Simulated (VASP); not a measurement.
# SiC: density of states

SiC (space group F4̄3m, No. 216), a = 4.355 Å. Calculated in VASP with the r²SCAN functional (a plane-wave cutoff of 520 eV and 18 × 18 × 18 k-points). The cell was relaxed with r²SCAN. Zero is the top of the valence band.

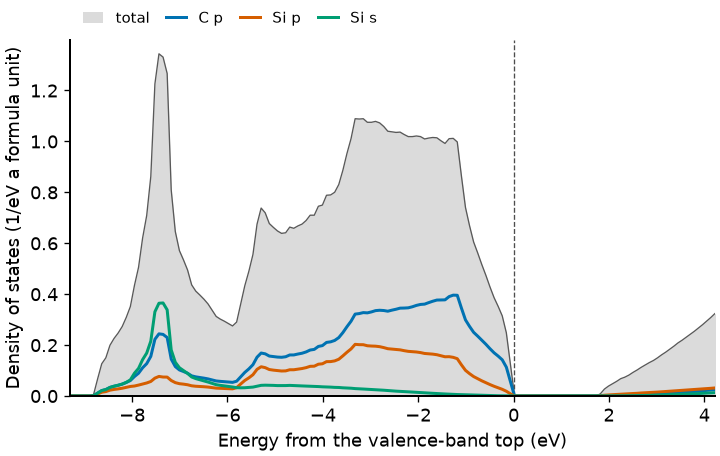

On the mesh of the run the filled and the empty states are 1.72 eV apart. The filled states reach without a break from zero down to about −8.8 eV and hold 6 electrons a formula unit. The run's other 2 electrons a formula unit lie deeper. r²SCAN as a rule gives too small a gap, so the measured one is probably larger. The curves by orbital count only what lies inside spheres round the atoms.

Measured cost: 91 s on 2 MPI ranks of Intel Xeon Platinum 8175M at 2.50GHz (Skylake/Cascade Lake), shared host (VASP, SCF and DOS, r2SCAN, SiC, 2 atoms, k-mesh 18×18×18, cutoff 520 eV).
